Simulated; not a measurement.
## Vibrations at Si_C in C (Fd-3m)

Aim: the vibrational modes that Si_C brings to C (Fd-3m) at charge 0. Model: a cell of 64 host atoms with 1 C taken out and 1 Si put in, relaxed beforehand.

Measured beforehand: IR absorption peak tentatively assigned to substitutional Si: 1338 cm⁻¹, by infrared absorption; sample: as-grown CVD diamond co-doped with Si and N (“Doubly-charged silicon vacancy center, photochromism, and Si-N complexes in co-doped diamond”, 2020, arxiv:2002.01712).

Calculated with an electronic-structure code; plane-wave PAW DFT, r2SCAN; finite-displacement force constants among the atoms nearest to a defect, the others at rest.

### Step 1. Set-up

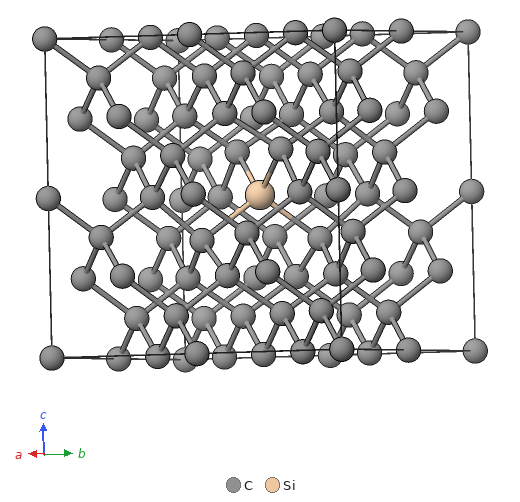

Start, viewed slightly off an axis; carbon grey, silicon light orange. Bonds to atoms that aren't drawn are left out. Some periodic images of atoms are drawn too.

The cell holds 64 atoms: 63 C and 1 Si. Its edges and angles: a = 7.121 Å, b = 7.121 Å, c = 7.121 Å, α = 90.0°, β = 90.0°, γ = 90.0°. It derives from C (space group Fd-3m). Nearest the centre at fractional (0.500, 0.500, 0.500): Si57 at 0.01 Å, C16 at 1.71 Å, C23 at 1.72 Å, C61 at 1.72 Å, C38 at 1.72 Å, C27 at 2.55 Å, C12 at 2.55 Å, C42 at 2.56 Å.

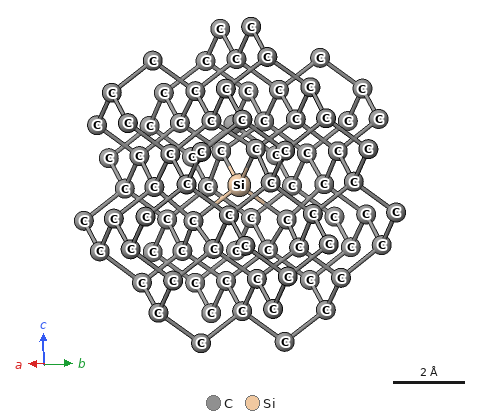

The atoms within 5 Å of the centre.

The cell's shortest repeat is 7.1 Å.

### Step 2. Vibrational modes, charge 0

Displacing only the atoms next to the defect is far cheaper than the whole cell and serves for modes that stay there; each atom costs up to six self-consistent solves.

The 17 atoms nearest to the defect's starting centre are displaced in turn, the others stay at rest.

phon.q0/input.yaml reads:

```yaml
crystal:
  lattice:
    - [7.1205178, 0.0, 0.0]
    - [0.0, 7.1205178, 0.0]
    - [0.0, 0.0, 7.1205178]
  atoms:
    - { symbol: C, position: [0.00064443508, 0.0003360724, -0.00038822869] }
    - { symbol: C, position: [0.00113585038, 0.25007641386, 0.24934912424] }
    - { symbol: C, position: [0.25038233565, 0.00082587238, 0.24935089959] }
    - { symbol: C, position: [0.25038472251, 0.25007392759, 0.00010153289] }
    - { symbol: C, position: [0.12580953708, 0.12550205081, 0.12477766062] }
    - { symbol: C, position: [0.12493875696, 0.37538145565, 0.37465498203] }
    - { symbol: C, position: [0.3756894265, 0.12462816953, 0.3746557279] }
    - { symbol: C, position: [0.37569188505, 0.37537927226, 0.1239036377] }
    - { symbol: C, position: [0.00064484829, 0.0003323289, 0.49961319536] }
    - { symbol: C, position: [0.00015513693, 0.25007585489, 0.74987214943] }
    - { symbol: C, position: [0.2503849481, -0.00015715929, 0.74986878513] }
    - { symbol: C, position: [0.24655833978, 0.24624463304, 0.50149845092] }
    - { symbol: C, position: [0.12335411363, 0.12304013809, 0.62414266832] }
    - { symbol: C, position: [0.12335333423, 0.37580359173, 0.87690455756] }
    - { symbol: C, position: [0.37611342479, 0.12304064856, 0.87690400123] }
    - { symbol: C, position: [0.36130172315, 0.36099056735, 0.63894800443] }
    - { symbol: C, position: [0.00064551984, 0.50033221577, -0.00038728387] }
    - { symbol: C, position: [0.00015526585, 0.75059658459, 0.24935244264] }
    - { symbol: C, position: [0.24656013645, 0.50222277487, 0.24552465432] }
    - { symbol: C, position: [0.25038416934, 0.75059405722, -0.0008816676] }
    - { symbol: C, position: [0.12335226565, 0.6248659316, 0.12232079739] }
    - { symbol: C, position: [0.12335386324, 0.87762824349, 0.37507985495] }
    - { symbol: C, position: [0.36130917993, 0.63966718353, 0.36026795358] }
    - { symbol: C, position: [0.37611141557, 0.87762659959, 0.12231664741] }
    - { symbol: C, position: [0.00064541532, 0.50033683416, 0.49961152015] }
    - { symbol: C, position: [0.00113354832, 0.75059696216, 0.74987135819] }
    - { symbol: C, position: [0.24655862287, 0.49844622216, 0.75369698836] }
    - { symbol: C, position: [0.246561924, 0.75441843492, 0.49771969694] }
    - { symbol: C, position: [0.12494026579, 0.62528999822, 0.62456617896] }
    - { symbol: C, position: [0.12580989004, 0.87517053064, 0.87444565125] }
    - { symbol: C, position: [0.3756913054, 0.62529101046, 0.875318661] }
    - { symbol: C, position: [0.37569263815, 0.87603994365, 0.62456324216] }
    - { symbol: C, position: [0.50064799404, 0.00033471763, -0.00038535827] }
    - { symbol: C, position: [0.50253249439, 0.24624950303, 0.24552327687] }
    - { symbol: C, position: [0.75090524761, -0.00015787698, 0.24935083372] }
    - { symbol: C, position: [0.75090497129, 0.25007408122, -0.00088130377] }
    - { symbol: C, position: [0.62517643956, 0.12304311692, 0.1223197103] }
    - { symbol: C, position: [0.6399890052, 0.36100243132, 0.3602772163] }
    - { symbol: C, position: [0.87793988337, 0.12303916396, 0.37507676999] }
    - { symbol: C, position: [0.87793674803, 0.37580157445, 0.12231697287] }
    - { symbol: C, position: [0.50064351462, 0.00033398876, 0.49960977734] }
    - { symbol: C, position: [0.49875634753, 0.24624712369, 0.75369759219] }
    - { symbol: C, position: [0.75090168684, 0.00082509496, 0.74987156022] }
    - { symbol: C, position: [0.75473691572, 0.2462467611, 0.49772371952] }
    - { symbol: C, position: [0.62560154344, 0.12462880762, 0.62456562183] }
    - { symbol: C, position: [0.62560126049, 0.37538276074, 0.87531336344] }
    - { symbol: C, position: [0.87547771311, 0.12550192326, 0.8744450924] }
    - { symbol: C, position: [0.87635295498, 0.37537905465, 0.62456642013] }
    - { symbol: C, position: [0.50064646194, 0.50033503533, -0.00039097725] }
    - { symbol: C, position: [0.49875277734, 0.75442148228, 0.24551896928] }
    - { symbol: C, position: [0.75473198945, 0.49844952521, 0.24552387223] }
    - { symbol: C, position: [0.75090389084, 0.75059501545, 0.00010089555] }
    - { symbol: C, position: [0.62560101034, 0.62528977197, 0.12390217068] }
    - { symbol: C, position: [0.62559921991, 0.87603902467, 0.37465405823] }
    - { symbol: C, position: [0.87635282362, 0.62529223273, 0.37465569962] }
    - { symbol: C, position: [0.87547850425, 0.87516969466, 0.1247764424] }
    - { symbol: Si, position: [0.5006464059, 0.50033270455, 0.4996177267] }
    - { symbol: C, position: [0.502534144, 0.75442401875, 0.75369875547] }
    - { symbol: C, position: [0.75473492157, 0.50222613683, 0.7536988183] }
    - { symbol: C, position: [0.75473068857, 0.75441776665, 0.50149612548] }
    - { symbol: C, position: [0.63998391684, 0.63967523284, 0.63895329735] }
    - { symbol: C, position: [0.62517549598, 0.87762899744, 0.87690487497] }
    - { symbol: C, position: [0.87793928738, 0.62486868797, 0.87690286734] }
    - { symbol: C, position: [0.87793460582, 0.87762637344, 0.62414346189] }
  host:
    repeats: [2, 2, 2]
    atoms:
      - { symbol: C, position: [0.0, 0.0, 0.0] }
      - { symbol: C, position: [0.0, 0.5, 0.5] }
      # ... 6 more atoms of the perfect host
basis:
  ecutwfc: 500
  xc_grid: 2
hamiltonian:
  xc: r2scan
kpoints:
  mp_grid: { grid: [1, 1, 1] }
scf:
  occupations: { method: fermi_dirac, width: 0.01 }
  max_iter: 100
output: {}
checkpoint:
  read: "../q0.relax_smeared.run"
  write: "../phon.q0.run"
  compress: false
  write_wavefunctions: false
  write_every: 100000
phonons:
  supercell: [1, 1, 1]
  displaced_sites: [11, 15, 18, 22, 26, 27, 33, 37, 41, 43, 49, 50, 56, 57, 58, 59, 60]
```

Started as:

```bash
dft run input.yaml --threads 4 --pin off --max-ram 8478MiB --backend cpu --events-out ev --progress --plain --runs-dir out
```

Numbers of over 12 decimals in the logs are rounded to 6 here.

What it wrote:

```text
[... repeated set-up lines and file paths are left out, and long positions are rounded to six places ...]
Warning: the atoms were moved onto the symmetric positions of the space group found under crystal.symmetry.tolerance 1.0e-5 (fractional; [...]
Warning: basis.xc_grid 2: finite-displacement phonons take 5 at the least, and a number is run as typed, so the frequencies can be off [figures from the program's tests cut]
Warning: checkpoint.read: the run can stay near the saved state's solution: 59 site(s) moved relative to the saved geometry (max |Δs| = 6.912e-6 fractional); [...]
Engine: dft, aarch64-unknown-linux-gnu
Pseudopotentials: kind: paw
Pseudopotential: C, paw, valence charge 4, recommended cutoff 500 eV (meta_gga), C.paw
Pseudopotential: Si, paw, valence charge 4, recommended cutoff 500 eV (meta_gga), Si.paw
Functional definition: r2SCAN
  parameter k0 = 0.174
  parameter k1 = 0.065
  parameter a1 = 4.9479
  exchange = r2scan_x(k0 = k0, k1 = k1, a1 = a1)
  correlation = r2scan_c
Crystal: 64 atoms, lattice volume = 361.023 Å³
Basis set: ecut = 500 eV, 9093 PW (Γ), exchange–correlation on 108×108×108 points (8 copies of the dense FFT grid, shifted against one another)
Bands: 192, of which v1, the nominal top of the filled ones, is band 128 counted from 1 (127 counted from 0)
Symmetry: 24 space group operations
k-points: 1
Non-local potential: C, projectors of the file, l = 0: 2, l = 1: 2, l = 2: 1
Non-local potential: Si, projectors of the file, l = 0: 2, l = 1: 2, l = 2: 2
PAW form: soft (Blöchl's): semilocal exchange-correlation on the pseudo side does not see the compensation charge
PAW frozen core: C, regenerated for the run's functional (the file was generated under x = pbe(κ = 0.804, μ = 0.219515), c = pbe(β = 0.066725))
PAW frozen core: Si, regenerated for the run's functional (the file was generated under x = pbe(κ = 0.804, μ = 0.219515), c = pbe(β = 0.066725))
PAW one-centre angular grid: C, 302 points (default); XC on 239 of its mesh's 2573 points in the sphere
PAW one-centre angular grid: Si, 302 points (default); XC on 160 Gauss nodes
Initial density: read from a saved state, or passed on in memory by an earlier SCF of this step, an earlier step, the calling program or the single point that the run made first, carried with its atoms to this geometry
Initial wavefunctions: pseudopotential atomic-orbital guess
Functional: x = r2scan, c = r2scan; τ floored in thin density (d = 2e-4 eV/Å³)
iter 1 solved again at ethr=4.29e-8 eV; its pass at ethr=3.10e-3 eV (dr2=1.10e-4 eV) is discarded
SCF iter   1: F=—  HF=-16476.390137 eV  |F-HF|=—  |Δ(HF+E_count)|=         —  Δρ=1.43e-6  dr2=4.97e-9  dr2_τ=3.15e-7  ethr=4.29e-8  ⟨swp⟩=19.0  Hψ=2279  notcnv=0  defer=6
eigensolver tolerance schedule: the retry pair's looser diagonalisation over-reported the residual by 22072.04 of it (diagonalisation noise at 0.44 of the residual, at the tolerance the schedule requests for it); [...]
preconditioner: auto → Resta (q_TF=auto, 2.576 Å⁻¹)  ε∞=4.0  [insulator: Δε(μ)=4.397 eV  Ē_g=18.125 eV  σ=0.010 eV  W_gap=1.00  n_scr=92 (ndim 8)  ℏωp=31.3 eV  f_vac=0.000  D(μ)=0.00/eV (n_scr^D=0)  ε∞_Penn≈4.0]
SCF iter   2: F=—  HF=-16476.390112 eV  |F-HF|=—  |Δ(HF+E_count)|=   2.49e-5  Δρ=8.56e-7  dr2=1.86e-9  dr2_τ=1.83e-10  ethr=1.94e-12  ⟨swp⟩=4.0  Hψ=537  notcnv=0  defer=3
SCF iter   3: F=—  HF=-16476.390112 eV  |F-HF|=—  |Δ(HF+E_count)|=  6.66e-10  Δρ=3.10e-7  dr2=2.52e-10  dr2_τ=4.10e-11  ethr=1.00e-12  ⟨swp⟩=2.0  Hψ=224  notcnv=0  defer=3
SCF iter   4: F=-16476.390112 eV  HF=-16476.390112 eV  |F-HF|=1.46e-11  |Δ(HF+E_count)|=  1.24e-10  Δρ=1.03e-7  dr2=2.93e-11  dr2_τ=5.26e-12  ethr=1.00e-12  ⟨swp⟩=27.0  Hψ=1121  notcnv=0
SCF 1 converged in 4 iterations: F = -16476.390112 eV  dr2 = 2.93e-11
[...]
SCF 2 converged in 2 iterations: F = -16476.390112 eV  dr2 = 6.21e-12
Symmetry: 2 space group operations
[...]
SCF 3 converged in 7 iterations: F = -16476.389956 eV  dr2 = 3.73e-12
[...]
SCF 4 converged in 4 iterations: F = -16476.389956 eV  dr2 = 7.51e-13
Symmetry: 6 space group operations
[...]
SCF 5 converged in 7 iterations: F = -16476.389945 eV  dr2 = 3.25e-12
[...]
SCF 6 converged in 4 iterations: F = -16476.389946 eV  dr2 = 7.96e-13
Symmetry: 1 space group operations
[...]
SCF 7 converged in 7 iterations: F = -16476.389962 eV  dr2 = 1.06e-12
[...]
SCF 8 converged in 4 iterations: F = -16476.389962 eV  dr2 = 6.81e-13
[...]
SCF 9 converged in 7 iterations: F = -16476.389965 eV  dr2 = 2.44e-12
[...]
SCF 10 converged in 4 iterations: F = -16476.389970 eV  dr2 = 1.63e-12
SCF converged after 2 iterations
Free energy (F): -16476.390112 eV
Harris-Foulkes:  -16476.390112 eV  (|F-HF|=7.28e-12)
Internal energy: -16476.390112 eV  (E = F + TS)
E sigma→0 (E₀):  -16476.390112 eV
Fermi energy:    15.968023 eV
--- Per-component energies (eV) ---
  E_band       = 1063.299339
  E_kinetic    = 5926.558925
  E_local      = -3890.140527  (includes V_loc(G=0)·N_el)
  E_nonlocal   = 1690.220060
  E_hartree    = 893.017546
  E_xc         = -3088.051024
  E_vxc        = -4246.057842  (∫ρ·V_xc dr)
  E_paw        = -6872.973135  (= ΣΔE_a)
  E_vpaw       = -426.600443  (= ΣTr[D̂ρ^β])
  E_aug_tail   = 0.000276  (compensation charges beyond the density's cutoff)
  E_vtau       = 223.283836  (kinetic-family band-sum trace: ∫τ·v_τ [+ j·A + Jᵃ·Aᵃ] dr)
  E_ewald      = -11133.385056
  E_core_change = -1.637178  (= ΣΔE_core)
  E_smearing   = -0.000000  (= −TS)
  E_closure    = -0.000000  (closes the sum)
  Σ components = -16476.390112   (vs F -16476.390112, Δ=0.00e0)
--- Forces (eV/Å), atoms counted from 1 ---
  atom   1  C      0.00000000    -0.00000000     0.00000000
  atom   2  C      0.00162223    -0.00082754    -0.00082754
  [... 9 atoms left out ...]
  atom  12  C     -0.00001360    -0.00001360    -0.00092804
  [... 3 atoms left out ...]
  atom  16  C     -0.00008005    -0.00008005     0.00008005
  [... 2 atoms left out ...]
  atom  19  C     -0.00001360    -0.00092804    -0.00001360
  [... 3 atoms left out ...]
  atom  23  C     -0.00008005     0.00008005    -0.00008005
  [... 3 atoms left out ...]
  atom  27  C     -0.00001360     0.00092804     0.00001360
  atom  28  C     -0.00001360     0.00001360     0.00092804
  [... 9 atoms left out ...]
  atom  38  C      0.00008005    -0.00008005    -0.00008005
  [... 3 atoms left out ...]
  atom  42  C      0.00092804    -0.00001360     0.00001360
  [... 14 atoms left out ...]
  atom  57  Si    -0.00000000    -0.00000000    -0.00000000
  [... 3 atoms left out ...]
  atom  61  C      0.00008005     0.00008005     0.00008005
  [... 3 atoms left out ...]
  max |Σ_I F_I| component: 3.04e-18 eV/Å
--- Band table (eV) ---
  k-point 0: bands = ["-9.1588", "-6.8526", "-6.8526", "-6.8019", [... 184 left out ...] "24.8047", "24.8047", "25.0475", "25.0522"]
--- Phonons: 8 displaced members + reference (amplitude 0.0025 Å, Σ member SCF iterations 44) ---
  symmetry images taken by strict's conditions (phonons.symmetry_images: auto; settled by no image being taken that strict refuses)
  force constants formed among 17 of 64 sites (C 11, C 15, C 18, C 22, C 26, C 27, C 33, C 37, C 41, C 43, C 49, C 50, Si 56, C 57, C 58, C 59, C 60); the other 47 at rest. The modes move the named sites alone.
  the frequencies, the zero-point energy and the sums are of the block with the acoustic sum rule laid on its rows. Row sums over every site: 2.8e-2 eV/Å² at the most
  transpose residual: 2.0e-4 eV/Å²
  largest component of a force at the reference: 9.3e-4 eV/Å on a named site, 2.7e-3 eV/Å on a site at rest
  frequencies among the named sites at Γ of the cell (cm⁻¹): 474.94 474.94 474.94 669.61 669.61 669.61 737.18 737.18 737.18 742.40 742.40 948.98 958.50 958.50 958.50 972.78 972.78 972.78 973.11 973.11 973.11 993.40 993.40 1006.22 1049.82 1049.82 1049.82 [...]
  unstable modes among the named sites: 0
  frequencies as built, with no sum rule (cm⁻¹): 475.26 475.26 475.26 669.81 669.81 669.81 737.36 737.36 737.36 742.58 742.58 948.69 958.24 958.24 958.24 972.90 972.90 972.90 973.20 973.20 973.20 993.50 993.50 1006.39 1049.66 1049.66 1049.66 1056.83 1056.83 [...]
  zero-point energy: 3.168886 eV/cell   skipped modes (ω ≤ 0): 0
  not written: the harmonic force-constant file, the file of eigenvectors (these modes' are written with the force constants), the density of states and the dispersion, which are of every site
```

It took 39 s on 4 threads of Arm Neoverse V2, shared host; peak memory 0.64 GiB.

Frequencies (cm⁻¹): 475, 475, 475, 670, 670, 670, 737, 737, 737, 742, 742, 949, 958, 958, 958, 973, 973, 973, 973, 973, 973, 993, 993, 1006, 1050, 1050, 1050, 1057, 1057, 1065, 1065, 1065, 1071, 1071, 1071, 1092, 1107, 1107, 1107, 1234, 1234, 1234, 1257, 1257, 1259, 1259, 1259, 1299, 1318, 1318, 1318.

The highest modes, neighbours within 0.3 cm⁻¹ together, with the atoms that hold the largest share of the mass-weighted motion:

| mode (cm⁻¹) | modes | mostly on | share |
| --- | --- | --- | --- |
| 1318 | 3 | 4 C atoms | 0.72 |
| 1299 | 1 | 16 C atoms | 1.00 |
| 1259 | 3 | 16 C atoms | 1.00 |
| 1257 | 2 | 16 C atoms | 1.00 |
| 1234 | 3 | 16 C atoms | 1.00 |

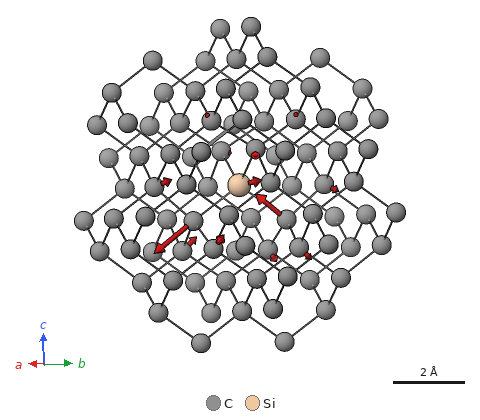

Displacements in the mode at 1318 cm⁻¹; arrows are exaggerated.

The same force constants with one atom's mass changed (harmonic; one of equivalent atoms and modes; a selection: the three modes with most weight on each atom were tried, and rows pass where the shift fits the atom's share).

| atom | mass (u) | new mass (u) | mode (cm⁻¹) | with the new mass (cm⁻¹) | old over new |
| --- | --- | --- | --- | --- | --- |
| C16 | 12.011 | 13.003 | 670 | 663 | 1.010 |
| C16 | 12.011 | 14.003 | 670 | 655 | 1.022 |
| Si57 | 28.085 | 29.974 | 475 | 464 | 1.024 |

### Step 3. Outcome

```json
{
  "atoms displaced": "17",
  "highest modes": "1318 (3 modes), 1299, 1259 (3 modes), 1257 (2 modes) cm⁻¹",
  "highest mode lies on": "4 C atoms, share 0.72",
  "frequencies (r2SCAN), computed and measured": "1318 and 1338 cm⁻¹"
}
```

The highest mode among the displaced atoms lies at 1318 cm⁻¹, with a share of 0.72 on 4 C atoms. In the relaxed cell the nearest neighbours of C61 are C58 at 1.51 Å, C59 at 1.51 Å and C60 at 1.51 Å. The host's own highest mode isn't part of this session. A mode that lies inside the host's spectrum is discrete here only because the far atoms are held, so locality is settled only for modes far above it, such as stretches of hydrogen. Against the measured 1338 cm⁻¹ (arxiv:2002.01712), the nearest computed mode is 1318 cm⁻¹: 20 cm⁻¹ too low (1 %). The measured line is paired with the nearest computed mode by frequency alone. Limits: harmonic modes at zero temperature, the far atoms held, one cell of 64 atoms sampled at the zone centre, and r2SCAN's own bond lengths, which move frequencies by a few per cent. The run warns that the grid of the exchange–correlation energy is coarse for finite displacements.

[Logs are printed without paths, hosts, clocks, repeated set-up lines and the standing remarks that a program may print on its own settings, such as how far it seeks lower states.]

[Hosts, paths, dates, database ids (printed as entryN), source tags and the programs' standing remarks are cut or masked in the printed files.]

[For some hosts the program warned that the k-mesh of the response run may be too coarse for force constants and the static dielectric constant; such warnings are not shown here.]
